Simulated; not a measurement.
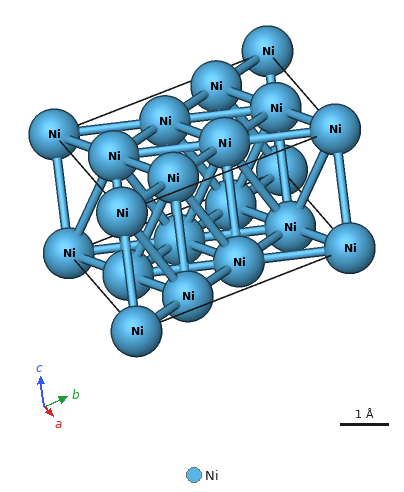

Fig. 1: The starting structure (ball-and-stick view of the cell of the calculation, seen slightly off an axis). An atom can appear more than once, as a periodic image. Near neighbours in the periodic cell (some may lie outside the picture): Ni has 12 Ni at 2.33 to 2.58 Å.

**Geometry relaxation, with input and output: Ni (part 1 of 2)**

System: Ni (R-3m, 7 atoms in the cell).
Method: DFT, PBE, plane waves, PAW, spin-polarised.

The structure derives from a Materials Project entry. Figures and captions count atoms from 1; the log counts them from 0 in places.

## Log
```
Engine: dft, x86_64-unknown-linux-gnu
Pseudopotentials: kind: paw
Pseudopotential: Ni, paw, valence charge 18, recommended cutoff 420 eV (normal), Ni.paw
Functional definition: PBE
  parameter kappa = 0.804
  parameter beta = 0.06672455060314922
  exchange = pbe_x(kappa = kappa, mu = beta*pi^2/3)
  correlation = pbe_c(beta = beta)
Crystal: 7 atoms, lattice volume = 72.289 Å³
Basis set: ecut = 800.0147556320471 eV, 3687 PW (Γ), exchange–correlation on 120×120×48 points (8 copies of the dense FFT grid, shifted against one another)
Bands: 79, of which v1, the nominal top of the filled ones, is band 63 counted from 1 (62 counted from 0)
Symmetry: 14 space group operations
Space group: R-3m (ITA 166), of the structure as read, at distance tolerance 4.2e-5 Å
Magnetic group: BNS 166.97 (UNI 1327), of the structure as read, at distance tolerance 4.2e-5 Å
k-points: 292 of 576
Non-local potential: Ni, projectors of the file, l = 0: 3, l = 1: 2, l = 2: 3, l = 3: 1
PAW form: soft (Blöchl's): semilocal exchange-correlation on the pseudo side does not see the compensation charge
PAW one-centre angular grid: Ni, 590 points (default); XC on 64 Gauss nodes
Initial density: superposition of atomic densities (chi_scale 0.1, normalization cell)
Starting moments: Σ|m| = 5.25 μB on 7 of 7 sites
Initial wavefunctions: pseudopotential atomic-orbital guess
Functional: x = pbe(κ = 0.804, μ = 0.2195149727645171), c = pbe(β = 0.06672455060314922)
SCF iter   1: F=—  HF=-40870.378608 eV  |F-HF|=—  |Δ(HF+E_count)|=         —  Δρ=7.31e-2 (↑3.12e-2 ↓7.31e-2)  dr2=4.43e0  dr2_m=3.17e-1  M=5.232 μB ∫|m|=5.515 μB  β_m=0.30  ethr=3.10e-3  ⟨swp⟩=5.6  Hψ=155501  notcnv=0  defer=43
Mixer restart at iter 1: flushing history
preconditioner: auto → Kerker (q_TF=auto, 2.993 Å⁻¹)  [metal: Δε(μ)=0.000 eV  Ē_g=8.887 eV  σ=0.100 eV  W_gap=0.00  n_scr=34 (ndim 8)  ℏωp=36.5 eV  f_vac=0.000  D(μ)=11.95/eV (n_scr^D=206)]
spin=Collinear: Kerker preconditioning applied to the charge; magnetization (m = ρ↑ − ρ↓) channel mixes plain (no charge-response kernel on spin).
SCF iter   2: F=—  HF=-40869.836937 eV  |F-HF|=—  |Δ(HF+E_count)|=   5.42e-1  Δρ=2.18e-2 (↑2.18e-2 ↓1.85e-2)  dr2=1.24e-1  dr2_m=1.46e-1  M=5.103 μB ∫|m|=5.459 μB  β_m=0.31  ethr=3.10e-3  ⟨swp⟩=2.4  Hψ=71805  notcnv=0  defer=4194
SCF iter   3: F=—  HF=-40869.933214 eV  |F-HF|=—  |Δ(HF+E_count)|=         —  Δρ=5.98e-2 (↑1.52e-2 ↓5.98e-2)  dr2=1.25e0  dr2_m=7.96e-1  M=6.058 μB ∫|m|=6.507 μB  β_m=1.00  ethr=9.85e-5  ⟨swp⟩=2.0  Hψ=76394  notcnv=0  defer=4191
Mixer restart at iter 3: flushing history
SCF iter   4: F=—  HF=-40878.094849 eV  |F-HF|=—  |Δ(HF+E_count)|=    8.16e0  Δρ=1.25e-1 (↑5.62e-2 ↓1.25e-1)  dr2=1.22e1  dr2_m=9.09e-1  M=4.355 μB ∫|m|=4.954 μB  β_m=0.31  ethr=3.97e-5  ⟨swp⟩=3.6  Hψ=117709  notcnv=0  defer=4194
SCF iter   5: F=—  HF=-40876.539214 eV  |F-HF|=—  |Δ(HF+E_count)|=    1.56e0  Δρ=4.51e-2 (↑8.82e-3 ↓4.51e-2)  dr2=9.90e-1  dr2_m=3.60e-1  M=4.489 μB ∫|m|=5.086 μB  β_m=0.36  ethr=3.97e-5  ⟨swp⟩=3.9  Hψ=133097  notcnv=0  defer=4492
SCF iter   6: F=—  HF=-40876.827618 eV  |F-HF|=—  |Δ(HF+E_count)|=   2.88e-1  Δρ=3.05e-2 (↑6.79e-3 ↓3.05e-2)  dr2=4.89e-1  dr2_m=1.68e-1  M=4.376 μB ∫|m|=4.960 μB  β_m=0.59  ethr=3.97e-5  ⟨swp⟩=2.0  Hψ=77061  notcnv=0  defer=4488
SCF iter   7: F=—  HF=-40876.880033 eV  |F-HF|=—  |Δ(HF+E_count)|=   5.24e-2  Δρ=5.74e-3 (↑5.10e-3 ↓5.74e-3)  dr2=2.56e-2  dr2_m=2.99e-4  M=4.212 μB ∫|m|=4.763 μB  β_m=0.80  ethr=3.97e-5  ⟨swp⟩=2.4  Hψ=88309  notcnv=0  defer=4488
SCF iter   8: F=—  HF=-40876.901233 eV  |F-HF|=—  |Δ(HF+E_count)|=   2.12e-2  Δρ=1.22e-3 (↑1.22e-3 ↓8.00e-4)  dr2=8.49e-4  dr2_m=2.08e-4  M=4.261 μB ∫|m|=4.811 μB  β_m=0.90  ethr=2.03e-5  ⟨swp⟩=2.0  Hψ=77776  notcnv=0  defer=4536
SCF iter   9: F=—  HF=-40876.901920 eV  |F-HF|=—  |Δ(HF+E_count)|=   6.87e-4  Δρ=9.93e-4 (↑3.08e-4 ↓9.93e-4)  dr2=7.42e-4  dr2_m=9.62e-5  M=4.251 μB ∫|m|=4.800 μB  β_m=0.95  ethr=6.74e-7  ⟨swp⟩=2.0  Hψ=83103  notcnv=0  defer=4536
SCF iter  10: F=—  HF=-40876.901858 eV  |F-HF|=—  |Δ(HF+E_count)|=   6.23e-5  Δρ=1.79e-4 (↑7.69e-5 ↓1.79e-4)  dr2=2.21e-5  dr2_m=2.36e-6  M=4.249 μB ∫|m|=4.797 μB  β_m=0.97  ethr=5.89e-7  ⟨swp⟩=2.0  Hψ=64615  notcnv=0  defer=4536
SCF iter  11: F=—  HF=-40876.901861 eV  |F-HF|=—  |Δ(HF+E_count)|=   3.34e-6  Δρ=3.34e-5 (↑1.04e-5 ↓3.34e-5)  dr2=5.57e-7  dr2_m=1.46e-7  M=4.250 μB ∫|m|=4.797 μB  β_m=0.99  ethr=1.76e-8  ⟨swp⟩=2.0  Hψ=64796  notcnv=0  defer=4536
SCF iter  12: F=—  HF=-40876.901861 eV  |F-HF|=—  |Δ(HF+E_count)|=   6.34e-9  Δρ=8.79e-6 (↑5.12e-6 ↓8.79e-6)  dr2=8.23e-8  dr2_m=3.11e-9  M=4.250 μB ∫|m|=4.798 μB  β_m=0.99  ethr=4.42e-10  ⟨swp⟩=2.0  Hψ=66009  notcnv=0  defer=4536
SCF iter  13: F=-40876.901861 eV  HF=-40876.901861 eV  |F-HF|=1.38e-9  |Δ(HF+E_count)|=   1.19e-8  Δρ=1.15e-6 (↑8.92e-7 ↓1.15e-6)  dr2=1.84e-9  dr2_m=3.52e-11  M=4.250 μB ∫|m|=4.798 μB  ethr=6.53e-11  ⟨swp⟩=8.1  Hψ=210302  notcnv=0
SCF 1 converged in 13 iterations: F = -40876.901861 eV  dr2 = 1.84e-9
  greatest PAW one-centre occupation: 1.001 electrons in one spin orbital (limit 2), on the Ni atom at site 6 (counted from 0), in its partial waves of l = 1
relax step   1: F+E_penalty+E_count = -40876.90186145 eV  Δ(F+E_penalty+E_count) = +0.000e0 eV  max|allowed force component| = 1.841e-26 eV/Å  Δτ_max = 0.0000 Å  P = +18.135 GPa  Ω = 72.289 Å³  fix = [a, b, gamma]  reactions: a +34.197, b +34.154 GPa; gamma -19.708 GPa/rad  (13 SCF iters, dr2 threshold 1.00e-7 eV, accepted)
Crystal: 7 atoms, lattice volume = 70.913 Å³
Basis set: ecut = 800.0147556320471 eV, 3621 PW (Γ), exchange–correlation on 120×120×48 points (8 copies of the dense FFT grid, shifted against one another)
Initial density: handed on by an earlier stage of this run
Starting moments: Σ|m| = 5.25 μB on 7 of 7 sites; this step starts from the density that it was given
Initial wavefunctions: those handed on with the density
iter 1 solved again at ethr=1.56e-5 eV; its pass at ethr=3.10e-3 eV (dr2=1.97e-2 eV) is discarded
SCF iter   1: F=—  HF=-40877.001472 eV  |F-HF|=—  |Δ(HF+E_count)|=         —  Δρ=3.70e-3 (↑3.35e-3 ↓3.70e-3)  dr2=2.01e-2  dr2_m=1.13e-4  M=4.248 μB ∫|m|=4.785 μB  β_m=0.65  ethr=1.56e-5  ⟨swp⟩=1.9  Hψ=192967  notcnv=0
preconditioner: auto → none  [metal: Δε(μ)=0.001 eV  Ē_g=9.739 eV  σ=0.100 eV  W_gap=0.01  n_scr=6 (ndim 8)  ℏωp=36.9 eV  f_vac=0.000  D(μ)=11.62/eV (n_scr^D=198)]
SCF iter   2: F=—  HF=-40877.008348 eV  |F-HF|=—  |Δ(HF+E_count)|=   6.88e-3  Δρ=5.77e-3 (↑4.71e-3 ↓5.77e-3)  dr2=3.92e-2  dr2_m=2.42e-4  M=4.217 μB ∫|m|=4.758 μB  β_m=0.21  ethr=1.56e-5  ⟨swp⟩=2.0  Hψ=90167  notcnv=0
SCF iter   3: F=—  HF=-40876.995406 eV  |F-HF|=—  |Δ(HF+E_count)|=   1.29e-2  Δρ=1.78e-3 (↑1.18e-3 ↓1.78e-3)  dr2=2.55e-3  dr2_m=9.68e-5  M=4.228 μB ∫|m|=4.769 μB  β_m=0.61  ethr=1.56e-5  ⟨swp⟩=2.0  Hψ=74167  notcnv=0  defer=6
SCF iter   4: F=—  HF=-40876.996058 eV  |F-HF|=—  |Δ(HF+E_count)|=   6.52e-4  Δρ=6.88e-4 (↑1.38e-4 ↓6.88e-4)  dr2=2.01e-4  dr2_m=8.49e-5  M=4.214 μB ∫|m|=4.758 μB  β_m=0.80  ethr=2.03e-6  ⟨swp⟩=2.0  Hψ=82860  notcnv=0  defer=8
SCF iter   5: F=—  HF=-40876.996423 eV  |F-HF|=—  |Δ(HF+E_count)|=   3.65e-4  Δρ=6.01e-4 (↑1.62e-4 ↓6.01e-4)  dr2=2.11e-4  dr2_m=3.95e-5  M=4.208 μB ∫|m|=4.752 μB  β_m=0.90  ethr=1.60e-7  ⟨swp⟩=1.0  Hψ=47252  notcnv=0  defer=8
SCF iter   6: F=—  HF=-40876.996667 eV  |F-HF|=—  |Δ(HF+E_count)|=   2.44e-4  Δρ=1.05e-4 (↑7.41e-5 ↓1.05e-4)  dr2=1.29e-5  dr2_m=6.55e-7  M=4.193 μB ∫|m|=4.737 μB  β_m=0.95  ethr=1.60e-7  ⟨swp⟩=2.0  Hψ=78233  notcnv=0  defer=463
SCF iter   7: F=—  HF=-40876.996674 eV  |F-HF|=—  |Δ(HF+E_count)|=   6.77e-6  Δρ=5.84e-5 (↑3.55e-5 ↓5.84e-5)  dr2=3.06e-6  dr2_m=1.44e-7  M=4.195 μB ∫|m|=4.738 μB  β_m=0.92  ethr=1.02e-8  ⟨swp⟩=2.0  Hψ=55341  notcnv=0  defer=401
SCF iter   8: F=—  HF=-40876.996674 eV  |F-HF|=—  |Δ(HF+E_count)|=   5.77e-7  Δρ=1.25e-5 (↑4.03e-6 ↓1.25e-5)  dr2=8.81e-8  dr2_m=1.62e-8  M=4.195 μB ∫|m|=4.738 μB  β_m=0.96  ethr=2.43e-9  ⟨swp⟩=2.0  Hψ=65032  notcnv=0  defer=331
SCF iter   9: F=-40876.996675 eV  HF=-40876.996675 eV  |F-HF|=6.16e-9  |Δ(HF+E_count)|=   1.60e-7  Δρ=4.00e-6 (↑1.20e-6 ↓4.00e-6)  dr2=9.05e-9  dr2_m=1.58e-9  M=4.195 μB ∫|m|=4.738 μB  ethr=6.99e-11  ⟨swp⟩=4.3  Hψ=185480  notcnv=0
SCF 2 converged in 9 iterations: F = -40876.996675 eV  dr2 = 9.05e-9
relax step   2: F+E_penalty+E_count = -40876.99667464 eV  Δ(F+E_penalty+E_count) = -9.481e-2 eV  max|allowed force component| = 1.004e-26 eV/Å  Δτ_max = 0.0000 Å  P = +21.905 GPa  Ω = 70.913 Å³  energy of the carried Pulay correction = +3.299e-5 eV  fix = [a, b, gamma]  reactions: a +36.836, b +36.818 GPa; gamma -21.245 GPa/rad  (9 SCF iters, dr2 threshold 7.00e-7 eV, accepted)
Crystal: 7 atoms, lattice volume = 69.094 Å³
Basis set: ecut = 800.0147556320471 eV, 3553 PW (Γ), exchange–correlation on 120×120×48 points (8 copies of the dense FFT grid, shifted against one another)
iter 1 solved again at ethr=3.08e-5 eV; its pass at ethr=3.10e-3 eV (dr2=3.88e-2 eV) is discarded
SCF iter   1: F=—  HF=-40877.040632 eV  |F-HF|=—  |Δ(HF+E_count)|=         —  Δρ=5.47e-3 (↑4.68e-3 ↓5.47e-3)  dr2=4.02e-2  dr2_m=2.55e-4  M=4.203 μB ∫|m|=4.727 μB  β_m=0.30  ethr=3.08e-5  ⟨swp⟩=1.9  Hψ=192162  notcnv=0
preconditioner: auto → Kerker (q_TF=auto, 3.016 Å⁻¹)  [metal: Δε(μ)=0.001 eV  Ē_g=9.950 eV  σ=0.100 eV  W_gap=0.01  n_scr=32 (ndim 8)  ℏωp=37.4 eV  f_vac=0.000  D(μ)=11.22/eV (n_scr^D=190)]
spin=Collinear: Kerker preconditioning applied to the charge; magnetization (m = ρ↑ − ρ↓) channel mixes plain (no charge-response kernel on spin).
SCF iter   2: F=—  HF=-40877.028413 eV  |F-HF|=—  |Δ(HF+E_count)|=   1.22e-2  Δρ=2.09e-3 (↑1.67e-3 ↓2.09e-3)  dr2=5.99e-3  dr2_m=1.16e-4  M=4.192 μB ∫|m|=4.719 μB  β_m=0.37  ethr=3.08e-5  ⟨swp⟩=2.0  Hψ=71452  notcnv=0
SCF iter   3: F=—  HF=-40877.028382 eV  |F-HF|=—  |Δ(HF+E_count)|=   3.13e-5  Δρ=9.61e-4 (↑8.53e-4 ↓9.61e-4)  dr2=1.09e-3  dr2_m=9.88e-5  M=4.177 μB ∫|m|=4.707 μB  β_m=0.49  ethr=4.76e-6  ⟨swp⟩=1.0  Hψ=46136  notcnv=0
SCF iter   4: F=—  HF=-40877.030895 eV  |F-HF|=—  |Δ(HF+E_count)|=   2.51e-3  Δρ=1.16e-3 (↑3.45e-4 ↓1.16e-3)  dr2=5.55e-4  dr2_m=1.85e-4  M=4.156 μB ∫|m|=4.688 μB  β_m=0.70  ethr=8.68e-7  ⟨swp⟩=2.0  Hψ=64293  notcnv=0
SCF iter   5: F=—  HF=-40877.032632 eV  |F-HF|=—  |Δ(HF+E_count)|=   1.74e-3  Δρ=2.94e-4 (↑2.19e-4 ↓2.94e-4)  dr2=2.04e-5  dr2_m=2.63e-5  M=4.136 μB ∫|m|=4.668 μB  β_m=0.81  ethr=4.41e-7  ⟨swp⟩=2.5  Hψ=88939  notcnv=0
SCF iter   6: F=—  HF=-40877.032907 eV  |F-HF|=—  |Δ(HF+E_count)|=   2.74e-4  Δρ=9.51e-5 (↑6.80e-5 ↓9.51e-5)  dr2=2.22e-6  dr2_m=2.25e-6  M=4.127 μB ∫|m|=4.659 μB  β_m=0.91  ethr=1.62e-8  ⟨swp⟩=2.0  Hψ=79474  notcnv=0
SCF iter   7: F=—  HF=-40877.032929 eV  |F-HF|=—  |Δ(HF+E_count)|=   2.19e-5  Δρ=5.72e-5 (↑1.21e-5 ↓5.72e-5)  dr2=1.79e-6  dr2_m=4.32e-7  M=4.125 μB ∫|m|=4.657 μB  β_m=0.94  ethr=1.76e-9  ⟨swp⟩=2.0  Hψ=74324  notcnv=0
SCF iter   8: F=—  HF=-40877.032931 eV  |F-HF|=—  |Δ(HF+E_count)|=   2.04e-6  Δρ=2.74e-5 (↑6.99e-6 ↓2.74e-5)  dr2=4.03e-7  dr2_m=7.72e-8  M=4.124 μB ∫|m|=4.656 μB  β_m=0.97  ethr=1.42e-9  ⟨swp⟩=2.0  Hψ=64943  notcnv=0
SCF iter   9: F=-40877.032931 eV  HF=-40877.032931 eV  |F-HF|=1.01e-9  |Δ(HF+E_count)|=   2.15e-7  Δρ=1.65e-6 (↑8.10e-7 ↓1.65e-6)  dr2=1.68e-9  dr2_m=1.84e-10  M=4.124 μB ∫|m|=4.656 μB  ethr=3.20e-10  ⟨swp⟩=2.2  Hψ=150905  notcnv=0
SCF 3 converged in 9 iterations: F = -40877.032931 eV  dr2 = 1.68e-9
relax step   3: F+E_penalty+E_count = -40877.03293110 eV  Δ(F+E_penalty+E_count) = -3.626e-2 eV  max|allowed force component| = 3.974e-25 eV/Å  Δτ_max = 0.0000 Å  P = +27.914 GPa  Ω = 69.094 Å³  energy of the carried Pulay correction = +7.773e-5 eV  fix = [a, b, gamma]  reactions: a +40.879, b +40.875 GPa; gamma -23.588 GPa/rad  (9 SCF iters, dr2 threshold 7.00e-7 eV, accepted)
Crystal: 7 atoms, lattice volume = 69.432 Å³
Basis set: ecut = 800.0147556320471 eV, 3567 PW (Γ), exchange–correlation on 120×120×48 points (8 copies of the dense FFT grid, shifted against one another)
iter 1 solved again at ethr=1.46e-6 eV; its pass at ethr=3.10e-3 eV (dr2=1.83e-3 eV) is discarded
SCF iter   1: F=—  HF=-40877.035254 eV  |F-HF|=—  |Δ(HF+E_count)|=         —  Δρ=1.09e-3 (↑8.63e-4 ↓1.09e-3)  dr2=1.50e-3  dr2_m=1.36e-5  M=4.121 μB ∫|m|=4.656 μB  β_m=0.65  ethr=1.46e-6  ⟨swp⟩=2.1  Hψ=181025  notcnv=0
preconditioner: auto → none  [metal: Δε(μ)=0.001 eV  Ē_g=9.940 eV  σ=0.100 eV  W_gap=0.01  n_scr=6 (ndim 8)  ℏωp=37.3 eV  f_vac=0.000  D(μ)=11.25/eV (n_scr^D=190)]
SCF iter   2: F=—  HF=-40877.035754 eV  |F-HF|=—  |Δ(HF+E_count)|=   5.00e-4  Δρ=1.59e-3 (↑1.32e-3 ↓1.59e-3)  dr2=2.95e-3  dr2_m=1.53e-5  M=4.130 μB ∫|m|=4.664 μB  β_m=0.21  ethr=1.19e-6  ⟨swp⟩=2.0  Hψ=81156  notcnv=0
SCF iter   3: F=—  HF=-40877.034792 eV  |F-HF|=—  |Δ(HF+E_count)|=   9.62e-4  Δρ=4.90e-4 (↑3.48e-4 ↓4.90e-4)  dr2=2.02e-4  dr2_m=5.82e-6  M=4.127 μB ∫|m|=4.661 μB  β_m=0.57  ethr=1.19e-6  ⟨swp⟩=2.0  Hψ=65008  notcnv=0
SCF iter   4: F=—  HF=-40877.034880 eV  |F-HF|=—  |Δ(HF+E_count)|=   8.87e-5  Δρ=1.77e-4 (↑3.64e-5 ↓1.77e-4)  dr2=1.33e-5  dr2_m=5.18e-6  M=4.131 μB ∫|m|=4.664 μB  β_m=0.78  ethr=1.61e-7  ⟨swp⟩=2.0  Hψ=76053  notcnv=0
SCF iter   5: F=—  HF=-40877.034927 eV  |F-HF|=—  |Δ(HF+E_count)|=   4.70e-5  Δρ=1.47e-4 (↑3.82e-5 ↓1.47e-4)  dr2=1.17e-5  dr2_m=2.40e-6  M=4.133 μB ∫|m|=4.667 μB  β_m=0.89  ethr=1.06e-8  ⟨swp⟩=2.2  Hψ=63897  notcnv=0
SCF iter   6: F=—  HF=-40877.034947 eV  |F-HF|=—  |Δ(HF+E_count)|=   1.91e-5  Δρ=1.88e-5 (↑1.78e-5 ↓1.88e-5)  dr2=4.68e-7  dr2_m=3.02e-8  M=4.137 μB ∫|m|=4.670 μB  β_m=0.95  ethr=9.27e-9  ⟨swp⟩=2.0  Hψ=78443  notcnv=0
SCF iter   7: F=-40877.034946 eV  HF=-40877.034947 eV  |F-HF|=4.86e-7  |Δ(HF+E_count)|=   3.42e-7  Δρ=2.64e-5 (↑1.38e-5 ↓2.64e-5)  dr2=5.94e-7  dr2_m=3.31e-8  M=4.136 μB ∫|m|=4.670 μB  ethr=3.71e-10  ⟨swp⟩=2.7  Hψ=152228  notcnv=0
SCF 4 converged in 7 iterations: F = -40877.034946 eV  dr2 = 5.94e-7
relax step   4: F+E_penalty+E_count = -40877.03494636 eV  Δ(F+E_penalty+E_count) = -2.015e-3 eV  max|allowed force component| = 1.303e-25 eV/Å  Δτ_max = 0.0000 Å  P = +26.700 GPa  Ω = 69.432 Å³  energy of the carried Pulay correction = +6.932e-5 eV  fix = [a, b, gamma]  reactions: a +40.086, b +40.063 GPa; gamma -23.119 GPa/rad  (7 SCF iters, dr2 threshold 7.00e-7 eV, accepted)
Initial wavefunctions: pseudopotential atomic-orbital guess (no wavefunctions were taken with the density)
iter 1 solved again at ethr=1.59e-8 eV; its pass at ethr=3.10e-3 eV (dr2=2.00e-5 eV) is discarded
SCF iter   1: F=—  HF=-40877.034965 eV  |F-HF|=—  |Δ(HF+E_count)|=         —  Δρ=1.64e-5 (↑1.08e-5 ↓1.64e-5)  dr2=2.00e-7  dr2_m=8.97e-9  M=4.136 μB ∫|m|=4.670 μB  β_m=0.65  ethr=1.59e-8  ⟨swp⟩=3.8  Hψ=296672  notcnv=0
preconditioner: auto → none  [metal: Δε(μ)=0.000 eV  Ē_g=9.933 eV  σ=0.100 eV  W_gap=0.00  n_scr=6 (ndim 8)  ℏωp=37.3 eV  f_vac=0.000  D(μ)=11.26/eV (n_scr^D=190)]
SCF iter   2: F=—  HF=-40877.034865 eV  |F-HF|=—  |Δ(HF+E_count)|=   1.00e-4  Δρ=1.77e-5 (↑1.77e-5 ↓1.54e-5)  dr2=3.74e-7  dr2_m=1.70e-9  M=4.136 μB ∫|m|=4.670 μB  β_m=0.30  ethr=1.59e-10  ⟨swp⟩=2.0  Hψ=83778  notcnv=0
SCF iter   3: F=—  HF=-40877.034865 eV  |F-HF|=—  |Δ(HF+E_count)|=   1.84e-7  Δρ=5.17e-6 (↑3.10e-6 ↓5.17e-6)  dr2=3.69e-9  dr2_m=4.44e-9  M=4.136 μB ∫|m|=4.670 μB  β_m=0.65  ethr=1.59e-10  ⟨swp⟩=2.0  Hψ=74922  notcnv=0
SCF iter   4: F=—  HF=-40877.034865 eV  |F-HF|=—  |Δ(HF+E_count)|=   5.16e-8  Δρ=3.46e-6 (↑1.47e-6 ↓3.46e-6)  dr2=7.23e-9  dr2_m=7.62e-10  M=4.136 μB ∫|m|=4.670 μB  β_m=0.76  ethr=2.93e-12  ⟨swp⟩=2.0  Hψ=83761  notcnv=0
SCF iter   5: F=—  HF=-40877.034865 eV  |F-HF|=—  |Δ(HF+E_count)|=  4.37e-10  Δρ=7.44e-7 (↑7.44e-7 ↓2.30e-7)  dr2=1.27e-10  dr2_m=1.10e-10  M=4.136 μB ∫|m|=4.670 μB  β_m=0.84  ethr=2.93e-12  ⟨swp⟩=2.0  Hψ=77946  notcnv=0
SCF iter   6: F=-40877.034865 eV  HF=-40877.034865 eV  |F-HF|=1.46e-11  |Δ(HF+E_count)|=  3.13e-10  Δρ=1.65e-7 (↑1.65e-7 ↓7.27e-8)  dr2=7.74e-12  dr2_m=3.82e-12  M=4.136 μB ∫|m|=4.670 μB  ethr=1.00e-12  ⟨swp⟩=2.9  Hψ=147658  notcnv=0
SCF 5 converged in 6 iterations: F = -40877.034865 eV  dr2 = 7.74e-12
relax step   5: F+E_penalty+E_count = -40877.03486493 eV  Δ(F+E_penalty+E_count) = +8.143e-5 eV  max|allowed force component| = 7.381e-27 eV/Å  Δτ_max = 0.0000 Å  P = +26.698 GPa  Ω = 69.432 Å³  fix = [a, b, gamma]  reactions: a +40.085, b +40.062 GPa; gamma -23.118 GPa/rad  stress off target by 5.19e-2 GPa on what of the cell is left free  SCF on the basis re-selected at this cell (its energy is not comparable with the rows above)  (6 SCF iters)
```

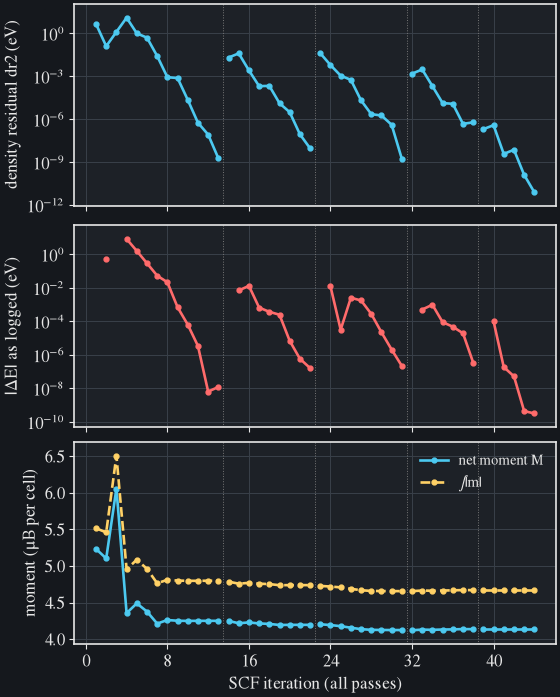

Fig. 2: Convergence of the self-consistent field: density residual dr2, size of the energy change and magnetic moment against the SCF iteration. The dotted lines part the SCF passes of the relaxation: geometry steps, rejected trials and re-solves on a re-selected basis. The 5 passes take 6 to 13 iterations each, 44 in all. The net moment goes from 5.2 to 4.1 μB per cell, with excursions between 4.1 and 6.1 on the way.

Cost: the run behind this (7 atoms in its input) took 2.4 min of wall time on 8 threads of AMD EPYC 9R45 (Zen 5), with a peak memory of 5.2 GiB. Launch command: `dft run input.yaml --threads 8 --pin off --max-ram 28672MiB --backend cpu --events-out ev --progress --plain --runs-dir out`. The host was shared, so the time is rough. The program was a development build.
